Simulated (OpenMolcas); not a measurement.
**Multiconfigurational calculation, with input and output: Sb⁴⁺**

Sb⁴⁺. Computed at this level: state-averaged SS-CASPT2, IPEA shift 0.3, imaginary shift 0.1 hartree, closed shells 4s 4p 4d correlated, active space 1 electron in the shells 5s 5p, basis ANO-RCC-VDZ, DKH2 scalar Hamiltonian, spin-orbit coupling by RASSI with atomic mean-field integrals (OpenMolcas).

Input:
```
&GATEWAY
Coord
1

Sb 0.0 0.0 0.0
Basis=ANO-RCC-VDZ
Group=XYZ
NoMove
AngMom=0.0 0.0 0.0
AMFI
&SEWARD
&RASSCF
FileOrb=start.orb
Symmetry=1
Spin=2
nActEl=1 0 0
Inactive=14 9
Ras2=1 3
CIRoot=1 1 1
SDav=1
CIMx=300
Iter=120 100
PrWF=0.3
OrbListing=Nothing
MaxOrb=0
Atom
>>> COPY $Project.JobIph JOB001
&RASSCF
FileOrb=start.orb
Symmetry=2
Spin=2
nActEl=1 0 0
Inactive=14 9
Ras2=1 3
CIRoot=3 3 1
SDav=3
CIMx=300
Iter=120 100
PrWF=0.3
OrbListing=Nothing
MaxOrb=0
Atom
>>> COPY $Project.JobIph JOB002
&RASSI
NrOfJobIphs=2 1 3
1
1 2 3
IphNames
JOB001
JOB002
EJob
SpinOrbit
DIPRint=1.0
SOCoupling=1000.0
Subsets=2
MEES
Property=10
'ANGMOM' 1 'ANGMOM' 2 'ANGMOM' 3 'MLTPL  1' 1 'MLTPL  1' 2 'MLTPL  1' 3
'AMFI' 1 'AMFI' 2 'AMFI' 3 'MLTPL  2' 6
SOProperty=3
'ANGMOM' 1 'ANGMOM' 2 'ANGMOM' 3
>>> COPY JOB001 $Project.JobIph
&CASPT2
Multistate=1 1
Frozen=8 6
IPEA=0.3
Imaginary=0.1
MaxIter=60
WThr=0.0 0.3 0.05
PrWF=0.5
NoMix
>>> COPY JOB002 $Project.JobIph
&CASPT2
Multistate=3 1 2 3
NoMult
Frozen=8 6
IPEA=0.3
Imaginary=0.1
MaxIter=60
WThr=0.0 0.3 0.05
PrWF=0.5
NoMix
```

The file start.orb holds starting orbitals from an earlier step. A driver script formed the levels outside the program, from RASSI's spin-orbit matrix and the CASPT2 energies (for multi-state variants, the effective Hamiltonian), averaged over the components of each term or state. The log and the time are those of the CASPT2 step.

Hardware: 1 thread of Arm Neoverse V1, 24 GiB of memory available, shared host.

Command:
```bash
OMP_NUM_THREADS=1 MOLCAS_MEM=2252 MOLCAS_PROJECT=a pymolcas a.inp > a.log  # once for each step of the input, in one work folder
```

Log (extracts):
```
--- CASPT2 ---
Orbital specifications:
      -----------------------

      Symmetry species                           1   2
                                                ag  au
      Frozen orbitals                            8   6
      Inactive orbitals                          6   3
      Active orbitals                            1   3
      Secondary orbitals                         1   3
      Deleted orbitals                           0   0
      Number of basis functions                 16  15
Type of calculation                        SS-CASPT2
      Fock operator                              state-specific
      IPEA shift                                 0.30
      Real shift                                 0.00
      Imaginary shift                            0.10
      The input orbitals will be transformed to quasi-canonical
Reference energy:       -6473.1580338159
      E2 (Non-variational):      -0.0079662792
      Shift correction:          -0.0000037178
      E2 (Variational):          -0.0079699970
      Total energy:           -6473.1660038128
      Residual norm:              0.0000009473
      Reference weight:           0.99840
      Contributions to the CASPT2 correlation energy
      Active & Virtual Only:         -0.0000000000
      One Inactive Excited:          -0.0028358003
      Two Inactive Excited:          -0.0051304788
::    CASPT2 Root  1     Total energy:  -6473.16600381
--- CASPT2 ---
Orbital specifications:
      -----------------------

      Symmetry species                           1   2
                                                ag  au
      Frozen orbitals                            8   6
      Inactive orbitals                          6   3
      Active orbitals                            1   3
      Secondary orbitals                         1   3
      Deleted orbitals                           0   0
      Number of basis functions                 16  15
Type of calculation                        SS-CASPT2
      Fock operator                              state-specific
      IPEA shift                                 0.30
      Real shift                                 0.00
      Imaginary shift                            0.10
      The input orbitals will be transformed to quasi-canonical
Reference energy:       -6472.7625826237
      E2 (Non-variational):      -0.0068870545
      Shift correction:          -0.0000043814
      E2 (Variational):          -0.0068914358
      Total energy:           -6472.7694740595
      Residual norm:              0.0000000116
      Reference weight:           0.99854
      Contributions to the CASPT2 correlation energy
      Active & Virtual Only:         -0.0000000000
      One Inactive Excited:          -0.0016265967
      Two Inactive Excited:          -0.0052604578
Reference energy:       -6472.7625826237
      E2 (Non-variational):      -0.0068870545
      Shift correction:          -0.0000043814
      E2 (Variational):          -0.0068914358
      Total energy:           -6472.7694740595
      Residual norm:              0.0000000116
      Reference weight:           0.99854
      Contributions to the CASPT2 correlation energy
      Active & Virtual Only:         -0.0000000000
      One Inactive Excited:          -0.0016265967
      Two Inactive Excited:          -0.0052604578
::    CASPT2 Root  1     Total energy:  -6472.76947406
::    CASPT2 Root  2     Total energy:  -6472.76947406
::    CASPT2 Root  3     Total energy:  -6472.76947406
```

Spin-orbit levels, grouped by J and assigned:

| Configuration | Level | E (cm⁻¹) | LS purity (%) | Landé g |
| --- | --- | --- | --- | --- |
| 5s | ²S₁/₂ | 0 | 100 | 2.002 |
| 5p | ²P°₁/₂ | 81,920 | 100 | 0.666 |
| 5p | ²P°₃/₂ | 89,580 | 100 | 1.334 |

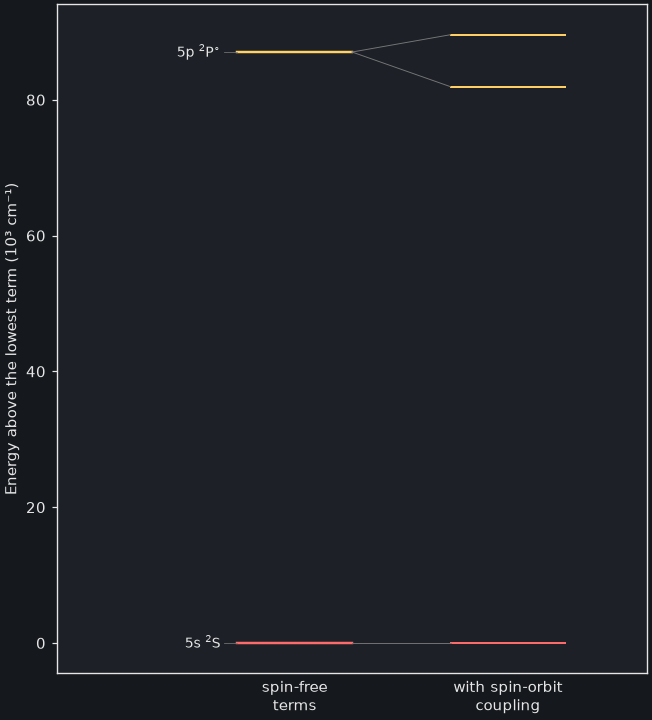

Terms of Sb⁴⁺ (antimony, Z = 51) without and with spin-orbit coupling; the J values are left off. 5s ²S (at 0) gives the one level J = 1/2; 5p ²P° (at 87,000 cm⁻¹) splits over 7,660 cm⁻¹ into J = 1/2, 3/2 from the bottom up (normal). The ground level lies 0 below the lowest term.

Results in brief:

- outcome: converged
- lowest level: 5s ²S₁/₂
- first excited level: 5p ²P°₁/₂, 81,922 cm⁻¹ (measured: 81,566)
- energy of the lowest spin-free term: −6473.16600 hartree
- energy of the lowest spin-orbit level: −6473.16600 hartree
- CASPT2 correlation energy: −0.0080 hartree
- largest spread among components of a term: 0.0 cm⁻¹
- lowest reference weight: 0.998
- wall time: 0.73 s

Notes:

Caveats: small basis contracted for the neutral atom, rough for a high charge.
